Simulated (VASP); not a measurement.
# TiPt3 with PBE: from relaxation to properties

Aim: relax TiPt3, then compute properties on the relaxed cell. The steps: relaxing cell and atoms (PBE), second relaxation, density, ELF and potential (PBE), band structure (PBE), total and projected DOS (PBE), zone-centre phonons (PBE), optical spectrum (PBE), a single point (PBE), changed input and ionic relaxation at fixed cell (PBE), changed input. The start is a cell from a database of measured crystal structures.

Program: VASP 6.6.1. Level of theory: PBE; plane waves and PAW (Ti_sv, Pt). Results are calculated unless marked as measured.

The database entry behind the starting cell is an old determination (1943), so it need not match the best structure at ambient conditions.

## 1. The starting structure

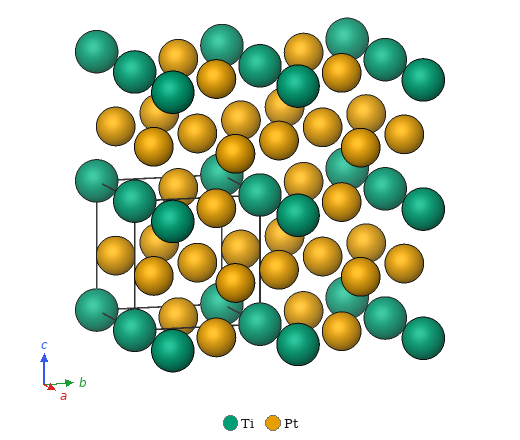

Start, viewed slightly off an axis; titanium teal, platinum orange. 2×2×2 cells are drawn. Some periodic images of atoms are drawn too.

## 2. Relaxing cell and atoms (PBE)

The start need not lie at this functional's minimum. ISIF = 3 frees volume, shape and positions, and EDIFFG sets the threshold on forces and stress at which the search stops. PBE, the usual starting point, adds the gradient of the density.

The input, INCAR:

```
SYSTEM = TiPt3
PREC = Accurate
ENCUT = 400
EDIFF = 1E-06
NELM = 100
ISMEAR = 1
SIGMA = 0.2
LREAL = .FALSE.
ALGO = Normal
GGA = PE
NBANDS = 27
LASPH = .TRUE.
LORBIT = 11
LWAVE = .FALSE.
LCHARG = .FALSE.
KPAR = 4
IBRION = 2
NSW = 60
ISIF = 3
EDIFFG = -0.01
```

The input, POSCAR:

```
TiPt3
1.0
    3.8970000000      0.0000000000      0.0000000000
    0.0000000000      3.8970000000      0.0000000000
    0.0000000000      0.0000000000      3.8970000000
Ti Pt
1 3
Direct
    0.0000000000      0.0000000000      0.0000000000
    0.0000000000      0.5000000000      0.5000000000
    0.5000000000      0.0000000000      0.5000000000
    0.5000000000      0.5000000000      0.0000000000
```

The input, KPOINTS:

```
Automatic mesh
0
Gamma
6 6 6
0 0 0
```

PAW data sets: Ti_sv and Pt (PBE family, release 64).

Command:

```bash
$ mpirun -np 4 vasp_std
```

The program printed:

```text
[banner, memory and clock lines left out]
running    4 mpi-ranks, on    1 nodes
 distrk:  each k-point on    1 cores,    4 groups
 distr:  one band on    1 cores,    1 groups

 POSCAR found type information on POSCAR TiPt
 POSCAR found :  2 types and       4 ions
 LDA part: xc-table for (Slater+PW92), standard interpolation
 POSCAR, INCAR and KPOINTS ok, starting setup
 FFT: planning ... GRIDC
 FFT: planning ... GRID_SOFT
 FFT: planning ... GRID
 WAVECAR not read
 entering main loop
       N       E                     dE             d eps       ncg     rms          rms(c)
DAV:   1     0.332555118641E+03    0.33256E+03   -0.17852E+04  1080   0.139E+03
DAV:   2    -0.411366409327E+01   -0.33667E+03   -0.32337E+03  1128   0.381E+02
DAV:   3    -0.315798133229E+02   -0.27466E+02   -0.26071E+02  1456   0.986E+01
DAV:   4    -0.325287444012E+02   -0.94893E+00   -0.94461E+00  1380   0.185E+01
DAV:   5    -0.325518602687E+02   -0.23116E-01   -0.23110E-01  1392   0.274E+00    0.226E+01
DAV:   6    -0.308695500116E+02    0.16823E+01   -0.15621E+01  1386   0.303E+01    0.143E+01
DAV:   7    -0.304324497713E+02    0.43710E+00   -0.22794E+01  1492   0.304E+01    0.106E+01
DAV:   8    -0.295998006748E+02    0.83265E+00   -0.11545E+00  1333   0.983E+00    0.440E+00
DAV:   9    -0.295359040036E+02    0.63897E-01   -0.15257E+00  1607   0.696E+00    0.273E+00
DAV:  10    -0.294666342889E+02    0.69270E-01   -0.28290E-01  1442   0.383E+00    0.352E-01
DAV:  11    -0.294704680615E+02   -0.38338E-02   -0.79682E-03  1410   0.714E-01    0.643E-01
DAV:  12    -0.294668177668E+02    0.36503E-02   -0.14750E-02  1545   0.793E-01    0.632E-02
DAV:  13    -0.294668060847E+02    0.11682E-04   -0.26382E-04  1203   0.110E-01    0.182E-02
DAV:  14    -0.294668177960E+02   -0.11711E-04   -0.40697E-05  1394   0.464E-02    0.371E-02
DAV:  15    -0.294668043388E+02    0.13457E-04   -0.43308E-05  1380   0.512E-02    0.370E-03
DAV:  16    -0.294668046405E+02   -0.30171E-06   -0.15688E-06   990   0.822E-03
   1 F= -.29466805E+02 E0= -.29471191E+02  d E =-.294668E+02
 curvature:   0.00 expect dE= 0.000E+00 dE for cont linesearch  0.000E+00
 trial: gam= 0.00000 g(F)=  0.000E+00 g(S)=  0.450E+00 ort = 0.000E+00 (trialstep = 0.100E+01)
 search vector abs. value=  0.450E+00
 bond charge predicted
       N       E                     dE             d eps       ncg     rms          rms(c)
DAV:   1    -0.362427280397E+02   -0.67759E+01   -0.16024E+02  1168   0.112E+02    0.198E+01
DAV:   2    -0.293301056294E+02    0.69126E+01   -0.23082E+01  1183   0.385E+01    0.770E+00
DAV:   3    -0.294235435798E+02   -0.93438E-01   -0.49483E+00  1249   0.107E+01    0.911E+00
DAV:   4    -0.291057781218E+02    0.31777E+00   -0.31096E+00  1601   0.103E+01    0.417E+00
DAV:   5    -0.291777020978E+02   -0.71924E-01   -0.21454E-01  1591   0.220E+00    0.197E+00
DAV:   6    -0.292063768579E+02   -0.28675E-01   -0.14909E-01  1716   0.135E+00    0.939E-01
DAV:   7    -0.292006822357E+02    0.56946E-02   -0.15880E-02  1524   0.747E-01    0.120E-01
DAV:   8    -0.292007584499E+02   -0.76214E-04   -0.10316E-03  1422   0.170E-01    0.422E-02
DAV:   9    -0.292007712417E+02   -0.12792E-04   -0.69253E-05  1183   0.599E-02    0.692E-02
DAV:  10    -0.292007602372E+02    0.11005E-04   -0.13996E-04  1449   0.829E-02    0.185E-02
DAV:  11    -0.292007574202E+02    0.28170E-05   -0.12166E-05  1284   0.239E-02    0.243E-03
DAV:  12    -0.292007574483E+02   -0.28067E-07   -0.52029E-07   607   0.441E-03
   2 F= -.29200757E+02 E0= -.29207488E+02  d E =0.266047E+00
[...]
3 F= -.29529612E+02 E0= -.29534565E+02  d E =-.628072E-01
 curvature:  -0.17 expect dE=-0.700E-04 dE for cont linesearch -0.700E-04
 ZBRENT: interpolating
 opt :   0.2876  next Energy=   -29.529673 (dE=-0.629E-01)
 bond charge predicted
       N       E                     dE             d eps       ncg     rms          rms(c)
DAV:   1    -0.295302156128E+02   -0.60381E-03   -0.12343E-02  1139   0.964E-01    0.167E-01
DAV:   2    -0.295297139545E+02    0.50166E-03   -0.17868E-03  1123   0.305E-01    0.830E-02
DAV:   3    -0.295298027857E+02   -0.88831E-04   -0.11472E-03  1562   0.228E-01    0.987E-02
DAV:   4    -0.295296684487E+02    0.13434E-03   -0.55979E-04  1431   0.147E-01    0.250E-02
DAV:   5    -0.295296749211E+02   -0.64724E-05   -0.13664E-05  1337   0.221E-02    0.982E-03
DAV:   6    -0.295296789285E+02   -0.40074E-05   -0.89938E-06  1385   0.101E-02    0.523E-03
DAV:   7    -0.295296791824E+02   -0.25384E-06   -0.27099E-07   570   0.293E-03
   4 F= -.29529679E+02 E0= -.29534613E+02  d E =-.628745E-01
 curvature:  -0.14 expect dE=-0.114E-05 dE for cont linesearch -0.114E-05
 trial: gam= 0.00000 g(F)=  0.216E-64 g(S)=  0.792E-05 ort =-0.189E-02 (trialstep = 0.858E+00)
 search vector abs. value=  0.792E-05
 reached required accuracy - stopping structural energy minimisation
```

Wall time 41 s (4 MPI ranks of Intel Xeon Platinum 8375C at 2.90GHz (Ice Lake), shared host); peak memory 0.65 GiB.

The logs omit lines about the potential files and the build; timing stands in the text.

Parts of OUTCAR (step 2):

```text
ion  position               nearest neighbor table
   1  0.000  0.000  0.000-   2 2.76   3 2.76   4 2.76   2 2.76   3 2.76   2 2.76   4 2.76   2 2.76
                             3 2.76   4 2.76   3 2.76   4 2.76
   2  0.000  0.500  0.500-   1 2.76   3 2.76   4 2.76   1 2.76   4 2.76   1 2.76   3 2.76   1 2.76
                             3 2.76   4 2.76   4 2.76   3 2.76
   3  0.500  0.000  0.500-   1 2.76   2 2.76   4 2.76   1 2.76   4 2.76   2 2.76   4 2.76   4 2.76
                             1 2.76   2 2.76   1 2.76   2 2.76
   4  0.500  0.500  0.000-   1 2.76   2 2.76   3 2.76   2 2.76   3 2.76   1 2.76   3 2.76   3 2.76
                             1 2.76   2 2.76   2 2.76   1 2.76

  LATTYP: Found a simple cubic cell.
 ALAT       =     3.8970000000

 Subroutine GETGRP returns: Found 48 space group operations
 (whereof 48 operations were pure point group operations)

The static configuration has the point symmetry O_h .

 Found     20 irreducible k-points:

   k-points           NKPTS =     20   k-points in BZ     NKDIM =     20   number of bands    NBANDS=     27

   dimension x,y,z NGX =    28 NGY =   28 NGZ =   28
   dimension x,y,z NGXF=    56 NGYF=   56 NGZF=   56

   ENCUT  =  400.0 eV  29.40 Ry    5.42 a.u.   6.36  6.36  6.36*2*pi/ulx,y,z

   NELECT =      42.0000    total number of electrons

 k-points in reciprocal lattice and weights: Automatic mesh
   0.00000000  0.00000000  0.00000000       0.005
   0.16666667  0.00000000  0.00000000       0.028
   0.33333333  0.00000000  0.00000000       0.028
   0.50000000  0.00000000  0.00000000       0.014
   0.16666667  0.16666667  0.00000000       0.056
   0.33333333  0.16666667  0.00000000       0.111
   0.50000000  0.16666667  0.00000000       0.056
   0.33333333  0.33333333  0.00000000       0.056
   0.50000000  0.33333333  0.00000000       0.056
[...]
0.50000000  0.50000000  0.33333333       0.028
   0.50000000  0.50000000  0.50000000       0.005

 average (electrostatic) potential at core
       1 -71.1834       2 -63.3660       3 -63.3660       4 -63.3660

 E-fermi :  11.2698

 k-point     1 :       0.0000    0.0000    0.0000
  band No.  band energies     occupation
    ...
     16       9.5985      2.00000
     17      10.6850      2.00028
     18      11.2326      1.30858
     19      11.2326      1.30858
     20      11.2326      1.30858
     21      12.5143     -0.00000
     22      12.5143     -0.00000
     23      12.8259     -0.00000
     24      12.8259     -0.00000
     25      12.8259     -0.00000
    ...

 k-point     2 :       0.1667    0.0000    0.0000
  band No.  band energies     occupation
    ...
     17      10.0609      2.00000
     18      10.0609      2.00000
     19      10.3727      2.00000
     20      11.1887      1.62740
     21      11.2334      1.30249
     22      12.1885     -0.00000
     23      12.1885     -0.00000
     24      12.3602     -0.00000
     25      12.4615     -0.00000
     26      13.0954     -0.00000
    ...

 k-point     3 :       0.3333    0.0000    0.0000
  band No.  band energies     occupation
    ...
     17       8.7576      2.00000
     18       9.0295      2.00000
     19       9.3717      2.00000
     20       9.8631      2.00000
     21      11.2350      1.28889
     22      11.4173      0.05544
     23      11.4173      0.05544
     24      11.9343     -0.00003
     25      12.0665     -0.00000
     26      13.0807     -0.00000
    ...

  Total       -0.0147953     -0.0147953     -0.0147953      0.0000000     -0.0000000      0.0000000
  in kB       -0.3861920     -0.3861920     -0.3861920      0.0000000     -0.0000000      0.0000000
  external PRESSURE =      -0.3861920 kB  Pullay stress =       0.0000000 kB

  energy-cutoff  :      400.00
  volume of cell :       61.38
      direct lattice vectors                 reciprocal lattice vectors
     3.944670230 -0.000000000 -0.000000000     0.253506616  0.000000000 -0.000000000
    -0.000000000  3.944670230 -0.000000000     0.000000000  0.253506616 -0.000000000
     0.000000000  0.000000000  3.944670230     0.000000000  0.000000000  0.253506616

 POSITION                                       TOTAL-FORCE (eV/Angst)
 -----------------------------------------------------------------------------------
      0.00000      0.00000      0.00000         0.000000     -0.000000      0.000000
     -0.00000      1.97234      1.97234        -0.000000      0.000000      0.000000
      1.97234      0.00000      1.97234         0.000000      0.000000      0.000000
      1.97234      1.97234     -0.00000         0.000000     -0.000000      0.000000
 -----------------------------------------------------------------------------------
    total drift:                                0.000000      0.000000      0.000000

  FREE ENERGIE OF THE ION-ELECTRON SYSTEM (eV)
  ---------------------------------------------------
  free  energy   TOTEN  =       -29.5296791824 eV

  energy  without entropy=      -29.5444810327  energy(sigma->0) =      -29.53461313

 reached required accuracy - stopping structural energy minimisation

 total charge
# of ion       s       p       d       tot
------------------------------------------
    1        2.205   6.149   1.761  10.114
    2        0.683   0.639   8.043   9.366
    3        0.683   0.639   8.043   9.366
    4        0.683   0.639   8.043   9.366
--------------------------------------------------
tot          4.255   8.068  25.891  38.213

[... 3 further parts left out ...]
```

CONTCAR:

```
TiPt3
   1.00000000000000
     3.9446702304610026   -0.0000000000000000   -0.0000000000000000
    -0.0000000000000000    3.9446702304610026   -0.0000000000000000
     0.0000000000000000    0.0000000000000000    3.9446702304610026
  Ti              Pt
     1     3
Direct
     0.0000000000000000    0.0000000000000000    0.0000000000000000
     0.0000000000000000    0.5000000000000000    0.5000000000000000
     0.5000000000000000    0.0000000000000000    0.5000000000000000
     0.5000000000000000    0.5000000000000000    0.0000000000000000
```

The k-mesh is coarse for a metal. The run keeps the 48 symmetry operations of its start, so it cannot find a distortion of lower symmetry.

Step by step:

```csv
step,energy less that of the first step (eV),largest force (eV/Å),pressure (GPa),volume (Å³)
1,0.0000,0.0000,9.55,59.18
2,0.2660,0.0000,-16.93,67.06
3,-0.0628,0.0000,-0.28,61.45
4,-0.0629,0.0000,-0.04,61.38
```

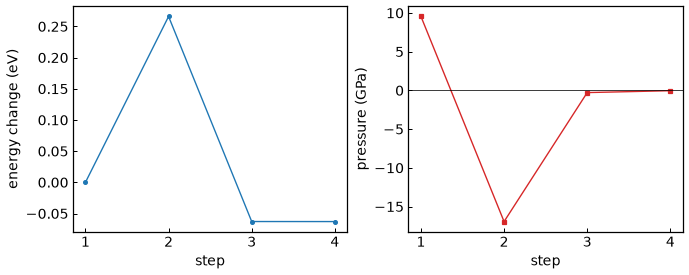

Energy and pressure along the relaxation.

| conventional cell, symmetrised | before | after | change |
| --- | --- | --- | --- |
| a (Å) | 3.897 | 3.945 | +1.2 % |
| b (Å) | 3.897 | 3.945 | +1.2 % |
| c (Å) | 3.897 | 3.945 | +1.2 % |
| volume (Å³/atom) | 14.80 | 15.35 | +3.7 % |

Final coordinates:

```xyz
4
Lattice="3.9447 0.0000 0.0000 0.0000 3.9447 0.0000 0.0000 0.0000 3.9447" Properties=species:S:1:pos:R:3 pbc="T T T"
Ti    0.0000    0.0000    0.0000
Pt    0.0000    1.9723    1.9723
Pt    1.9723    0.0000    1.9723
Pt    1.9723    1.9723    0.0000
```

Numbers from this step:

| Quantity | Value |
| --- | --- |
| electrons | 42 |
| bands | 27 |
| irreducible k-points | 20 |
| symmetry operations | 48 |
| free energy (TOTEN) | -29.53 eV |
| energy at zero smearing | -29.53 eV |
| Fermi energy | 11.27 eV |
| pressure | -0.03862 GPa |
| metallic | yes |
| SCF cycles over all ionic steps | 48 |

It ends with forces that vanish by symmetry and a pressure of -0.04 GPa. The volume lies +3.7 % from that of the database's start.

## 3. Second relaxation

A relaxation keeps the plane waves of the cell it began with, so it is repeated from the new cell, on a basis made for it.

INCAR is that of step 2.

The input, POSCAR:

```
TiPt3
1.0
    3.9446702305      0.0000000000      0.0000000000
    0.0000000000      3.9446702305      0.0000000000
    0.0000000000      0.0000000000      3.9446702305
Ti Pt
1 3
Direct
    0.0000000000      0.0000000000      0.0000000000
    0.0000000000      0.5000000000      0.5000000000
    0.5000000000      0.0000000000      0.5000000000
    0.5000000000      0.5000000000      0.0000000000
```

KPOINTS is that of step 2.

Command:

```bash
$ mpirun -np 4 vasp_std
```

The program printed:

```text
[... set-up lines as in an earlier step ...]
 entering main loop
       N       E                     dE             d eps       ncg     rms          rms(c)
DAV:   1     0.332281261791E+03    0.33228E+03   -0.17646E+04  1080   0.138E+03
DAV:   2    -0.294467092841E+01   -0.33523E+03   -0.32233E+03  1152   0.376E+02
DAV:   3    -0.317260543246E+02   -0.28781E+02   -0.27027E+02  1451   0.100E+02
DAV:   4    -0.327502269866E+02   -0.10242E+01   -0.10192E+01  1359   0.190E+01
DAV:   5    -0.327787611333E+02   -0.28534E-01   -0.28528E-01  1360   0.306E+00    0.207E+01
DAV:   6    -0.311276499985E+02    0.16511E+01   -0.17636E+01  1396   0.309E+01    0.150E+01
DAV:   7    -0.305027214098E+02    0.62493E+00   -0.26582E+01  1495   0.315E+01    0.993E+00
DAV:   8    -0.296775735360E+02    0.82515E+00   -0.11207E+00  1336   0.946E+00    0.437E+00
DAV:   9    -0.296012733629E+02    0.76300E-01   -0.15525E+00  1545   0.690E+00    0.269E+00
DAV:  10    -0.295346446238E+02    0.66629E-01   -0.27472E-01  1438   0.373E+00    0.337E-01
DAV:  11    -0.295384263395E+02   -0.37817E-02   -0.81550E-03  1434   0.695E-01    0.613E-01
DAV:  12    -0.295349680354E+02    0.34583E-02   -0.14358E-02  1580   0.765E-01    0.590E-02
DAV:  13    -0.295349531208E+02    0.14915E-04   -0.23838E-04  1200   0.106E-01    0.140E-02
DAV:  14    -0.295349570456E+02   -0.39249E-05   -0.13639E-05  1345   0.246E-02    0.222E-02
DAV:  15    -0.295349523891E+02    0.46566E-05   -0.21710E-05  1386   0.360E-02    0.177E-03
DAV:  16    -0.295349526936E+02   -0.30455E-06   -0.36185E-07   650   0.419E-03
   1 F= -.29534953E+02 E0= -.29539893E+02  d E =-.295350E+02
 curvature:   0.00 expect dE= 0.000E+00 dE for cont linesearch  0.000E+00
 trial: gam= 0.00000 g(F)=  0.000E+00 g(S)=  0.227E-04 ort = 0.000E+00 (trialstep = 0.100E+01)
 search vector abs. value=  0.227E-04
 reached required accuracy - stopping structural energy minimisation
```

It took 15 s on 4 MPI ranks; peak memory 0.62 GiB; 55 s of CPU time.

Parts of OUTCAR (step 3):

```text
  LATTYP: Found a simple cubic cell.
 ALAT       =     3.9446702305

The static configuration has the point symmetry O_h .

 Found     20 irreducible k-points:

   ENCUT  =  400.0 eV  29.40 Ry    5.42 a.u.   6.43  6.43  6.43*2*pi/ulx,y,z

   NELECT =      42.0000    total number of electrons

 E-fermi :  11.2693

 k-point     1 :       0.0000    0.0000    0.0000
  band No.  band energies     occupation
    ...
     16       9.5982      2.00000
     17      10.6842      2.00028
     18      11.2320      1.31012
     19      11.2320      1.31012
     20      11.2320      1.31012
     21      12.5132     -0.00000
     22      12.5132     -0.00000
     23      12.8257     -0.00000
     24      12.8257     -0.00000
     25      12.8257     -0.00000
    ...

 k-point     2 :       0.1667    0.0000    0.0000
  band No.  band energies     occupation
    ...
     17      10.0606      2.00000
     18      10.0606      2.00000
     19      10.3721      2.00000
     20      11.1883      1.62724
     21      11.2328      1.30307
     22      12.1879     -0.00000
     23      12.1879     -0.00000
     24      12.3592     -0.00000
     25      12.4611     -0.00000
     26      13.0947     -0.00000
    ...

  Total        0.0250449      0.0250449      0.0250449      0.0000000      0.0000000     -0.0000000
  in kB        0.6537296      0.6537296      0.6537296      0.0000000      0.0000000     -0.0000000
  external PRESSURE =       0.6537296 kB  Pullay stress =       0.0000000 kB

  energy-cutoff  :      400.00
  volume of cell :       61.38
      direct lattice vectors                 reciprocal lattice vectors
     3.944670230  0.000000000  0.000000000     0.253506616  0.000000000  0.000000000
     0.000000000  3.944670230  0.000000000     0.000000000  0.253506616  0.000000000
     0.000000000  0.000000000  3.944670230     0.000000000  0.000000000  0.253506616

 POSITION                                       TOTAL-FORCE (eV/Angst)
 -----------------------------------------------------------------------------------
      0.00000      0.00000      0.00000         0.000000      0.000000      0.000000
      0.00000      1.97234      1.97234         0.000000      0.000000      0.000000
      1.97234      0.00000      1.97234         0.000000      0.000000      0.000000
      1.97234      1.97234      0.00000         0.000000      0.000000      0.000000
 -----------------------------------------------------------------------------------
    total drift:                                0.000000      0.000000      0.000000

  FREE ENERGIE OF THE ION-ELECTRON SYSTEM (eV)
  ---------------------------------------------------
  free  energy   TOTEN  =       -29.5349526936 eV

  energy  without entropy=      -29.5497748517  energy(sigma->0) =      -29.53989341

 total charge
# of ion       s       p       d       tot
------------------------------------------
    1        2.205   6.149   1.761  10.115
    2        0.683   0.640   8.043   9.366
    3        0.683   0.640   8.043   9.366
    4        0.683   0.640   8.043   9.366
--------------------------------------------------
tot          4.255   8.068  25.890  38.213

[... 5 parts as in an earlier step ...]

[... 6 further parts left out ...]
```

CONTCAR:

```
TiPt3
   1.00000000000000
     3.9446702304999999    0.0000000000000000    0.0000000000000000
     0.0000000000000000    3.9446702304999999    0.0000000000000000
     0.0000000000000000    0.0000000000000000    3.9446702304999999
  Ti              Pt
     1     3
Direct
     0.0000000000000000    0.0000000000000000    0.0000000000000000
     0.0000000000000000    0.5000000000000000    0.5000000000000000
     0.5000000000000000    0.0000000000000000    0.5000000000000000
     0.5000000000000000    0.5000000000000000    0.0000000000000000
```

Little changed from the start: no atom moved by 0.005 Å and no cell edge by 0.1 %.

Numbers from this step:

| Quantity | Value |
| --- | --- |
| energy at zero smearing | -29.54 eV |
| pressure | 0.06537 GPa |
| SCF cycles over all ionic steps | 16 |

It ends with forces that vanish by symmetry and a pressure of 0.07 GPa. The volume moved by under 0.01 %: the run met its threshold at the first step.

(Continued in part 2 of 4.)

[Lines on the potential files, build, host, timing and source positions are cut from VASP's logs without a mark.]

[Logs are printed without paths, hosts, clocks, repeated set-up lines and the standing remarks that a program may print on its own settings, such as how far it seeks lower states.]

[Hosts, paths, dates, database ids (printed as entryN), source tags and the programs' standing remarks are cut or masked in the printed files.]

[A measured line is paired with the nearest computed mode of its activity, which favours agreement.]

[In band tables of VASP the shares of atoms and orbitals are scaled to a sum of 1 inside the atoms' spheres.]
